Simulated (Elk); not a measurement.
# SnSe2: core-level binding energies, part 3 of 3

How much does it cost to lift a core electron of SnSe2 to the lowest free state? Whole and fractional holes are run in a cell of 3 atoms. Runs with the next element on that site test the Z+1 picture of a screened hole. The runs shown use Elk. Its runs: the reference run (Elk); hole of 1 electron in 2p3/2 of atom 1 (Sn) (Elk); hole of 0.5 electron in 2p3/2 of atom 1 (Sn) (Elk); hole of 1 electron in 2p1/2 of atom 1 (Sn) (Elk); atom 1 (Sn) replaced by Sb (Elk).

Elk 11.2.3 with local patches; atomic units in Elk's input and logs; a database cell (COD). The steps go on from the part before.

## 6. Atom 1 (Sn) replaced by Sb, Elk

elk.in reads:

```
tasks
  0

xctype
  3

rgkmax
  7.0

gmaxvr
  12.0

lmaxapw
  8

lmaxo
  6

lmaxi
  3

nrmtscf
  1.5

nempty
  5

epspot
  1e-06

epsengy
  1e-05

maxscl
  120

lradstp
  4

swidth
  0.001

sppath
  './'

avec
  7.20174626095 0.00000000000 0.00000000000
  -3.60087313047 6.23689521355 0.00000000000
  0.00000000000 0.00000000000 11.59535950070

atoms
  2
  'Sb.in'
  1
  0.000000000000 0.000000000000 0.000000000000   0.000 0.000 0.000
  'Se.in'
  2
  0.333333333000 0.666666667000 0.249000000000   0.000 0.000 0.000
  0.666666667000 0.333333333000 0.751000000000   0.000 0.000 0.000

ngridk
  6 6 4
```

The species files are Elk's own, with the muffin-tin radius (rmt) typed in their fifth line:

```
Sb.in: 0.280056E-06    2.5000    44.3358    600    : rminsp, rmt, rmaxsp, nrmt
Se.in: 0.342997E-06    2.3000    37.1314    500    : rminsp, rmt, rmaxsp, nrmt
```

Command:

```sh
$ OMP_NUM_THREADS=1 elk
```

On the terminal:

```text
┌─────────────────────────────────┐
│ Elk code version 11.2.3 started │
└─────────────────────────────────┘

┌──────────────────┐
│ Current task : 0 │
└──────────────────┘

[...]

[...]

┌──────────────────┐
│ Elk code stopped │
└──────────────────┘
```

INFO.OUT:

```text
[... 27 lines as in the session's run before ...]
Species : 1 (Sb)
 parameters loaded from : Sb.in
 name : antimony
 nuclear charge    :   -51.00000000
 electronic charge :    51.00000000
 atomic mass :    221954.9021
[... 2 lines as in the session's run before ...]
 inner part over the whole radius :   0.9899000106E-02
[... 1 line as in the session's run before ...]
 approximate nuclear radius :   0.8886795689E-04
 number of mesh points to nuclear radius :    338
[... 54 lines as in the session's run before ...]
Total nuclear charge    :   -119.0000000
Total core charge       :    72.00000000
Total valence charge    :    47.00000000
[... 1 line as in the session's run before ...]
Total electronic charge :    119.0000000
[... 1 line as in the session's run before ...]
Effective Wigner radius, rₛ :    1.014732656
[... 2 lines as in the session's run before ...]
Total number of valence states :     39
Total number of core states    :     72
[... 2 lines as in the session's run before ...]
Total number of local-orbitals :     55
[... 16 lines as in the session's run before ...]
┌──────────────────────────────┐
│ Self-consistent loop started │
└──────────────────────────────┘

[... loops 1 to 15 left out ...]

┌──────────────────┐
│ Loop number : 16 │
└──────────────────┘

Energies :
 Fermi                       :     0.20036743351151
 sum of occupied eigenvalues :     -6734.3981676546
 electron kinetic            :      11802.593096218
 core electron kinetic       :      11236.342733283
 Coulomb                     :     -22799.979369055
 Coulomb potential           :     -18093.005824126
 nuclear-nuclear             :     -1117.1366053441
 electron-nuclear            :     -25293.918045273
 Hartree                     :      3611.0752815614
 Madelung                    :     -13753.476456992
 xc potential                :     -443.98543974700
 exchange                    :     -323.91257912941
 correlation                 :     -11.051738351881
 electron entropic           :    -0.20031592806359E-03
 total energy                :     -11332.350790634

Density of states at Fermi energy :    64.39395453
 (states/Hartree/unit cell)

Estimated indirect band gap :   0.4303491250E-02
 from k-point 8 to k-point 23
Estimated direct band gap   :   0.4025585535E-01
 at k-point 8

Charges :
 core                        :    72.00000000
 valence                     :    47.00000000
 interstitial                :    5.853893152
 muffin-tins (core leakage)
  species : 1 (Sb)
   atom 1                    :    48.75764793     (  0.1363025932E-02)
  species : 2 (Se)
   atom 1                    :    32.19422946     (  0.1141145554E-03)
   atom 2                    :    32.19422946     (  0.1141145554E-03)
 total in muffin-tins        :    113.1461068
 total calculated charge     :    118.9977685
 total charge                :    119.0000000
 error                       :   0.2231486531E-02

┌──────────────────────────────┐
│ Self-consistent loop stopped │
└──────────────────────────────┘

Warning : core states of species 1 leak from the muffin-tin :   0.1363025932E-02

Warning : core states of species 2 leak from the muffin-tin :   0.1141145554E-03

Wrote STATE.OUT
```

EVALCORE.OUT:

```text
Species :    1 (Sb), atom :    1
 n =  1, l =  0, k =  1 :   -1111.329478
 n =  2, l =  0, k =  1 :   -168.7991284
 n =  2, l =  1, k =  1 :   -157.9802624
 n =  2, l =  1, k =  2 :   -148.7390034
 n =  3, l =  0, k =  1 :   -32.79405239
 n =  3, l =  1, k =  1 :   -28.36480967
 n =  3, l =  1, k =  2 :   -26.66005362
 n =  3, l =  2, k =  2 :   -18.80867208
 n =  3, l =  2, k =  3 :   -18.45396844
 n =  4, l =  0, k =  1 :   -5.103720010
 n =  4, l =  1, k =  1 :   -3.603630690
 n =  4, l =  1, k =  2 :   -3.285017356

Species :    2 (Se), atom :    1
 n =  1, l =  0, k =  1 :   -458.2118097
 n =  2, l =  0, k =  1 :   -58.54167209
 n =  2, l =  1, k =  1 :   -52.52923848
 n =  2, l =  1, k =  2 :   -50.99762002
 n =  3, l =  0, k =  1 :   -7.408391762
 n =  3, l =  1, k =  1 :   -5.352001307
 n =  3, l =  1, k =  2 :   -5.135811095

Species :    2 (Se), atom :    2
 n =  1, l =  0, k =  1 :   -458.2118097
 n =  2, l =  0, k =  1 :   -58.54167209
 n =  2, l =  1, k =  1 :   -52.52923848
 n =  2, l =  1, k =  2 :   -50.99762002
 n =  3, l =  0, k =  1 :   -7.408391762
 n =  3, l =  1, k =  1 :   -5.352001307
 n =  3, l =  1, k =  2 :   -5.135811095
```

Run time: 22 s. Hardware: 1 thread of Intel Xeon Platinum 8175M at 2.50GHz (Skylake/Cascade Lake), shared host; peak memory 0.07 GiB.

In short: no gap.

## 7. The series in one table

Levels count down from each run's Fermi level, which in the runs with a hole lies in the conduction band.

| atom | shell | hole (e) | level, ground state (eV) | level, with hole (eV) | total energy over the ground state (eV) |
| --- | --- | --- | --- | --- | --- |
| Sn1 | 2p3/2 | 1 | 3851.31 | 3980.33 | 3915.46 |
| Sn1 | 2p3/2 | 0.5 | 3851.31 | 3915.85 | 1941.65 |
| Sn1 | 2p1/2 | 1 | 4081.63 | 4219.57 | 4150.21 |

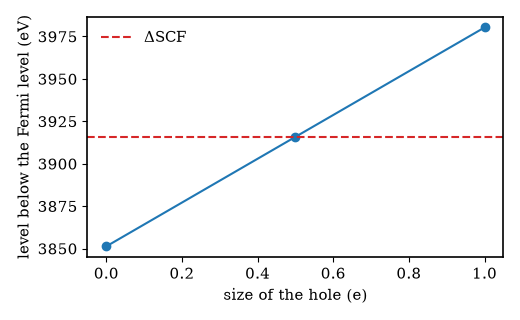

The core level against the size of the hole.

## 8. Results

What follows sums up all 3 parts.

```
                                                              quantity              value
                                          Sn1 2p3/2, whole hole (ΔSCF)         3915.46 eV
                                       Sn1 2p3/2, level at half a hole         3915.85 eV
                                          Sn1 2p1/2, whole hole (ΔSCF)         4150.21 eV
charge in the sphere: hole site plus one electron, and Sb on that site  48.72 and 48.76 e
```

In words: The whole hole in Sn1 2p3/2 costs 3915.5 eV, with the electron placed in the conduction band of the same cell. Adding the missing core electron back, the site with the hole holds 48.72 e in its sphere against 48.76 e for Sb there: to the valence electrons a hole looks like the next element. The hole repeats with the cell, 3.8 Å apart at the least, so its images interact; absolute binding energies also hang on the functional by some eV.
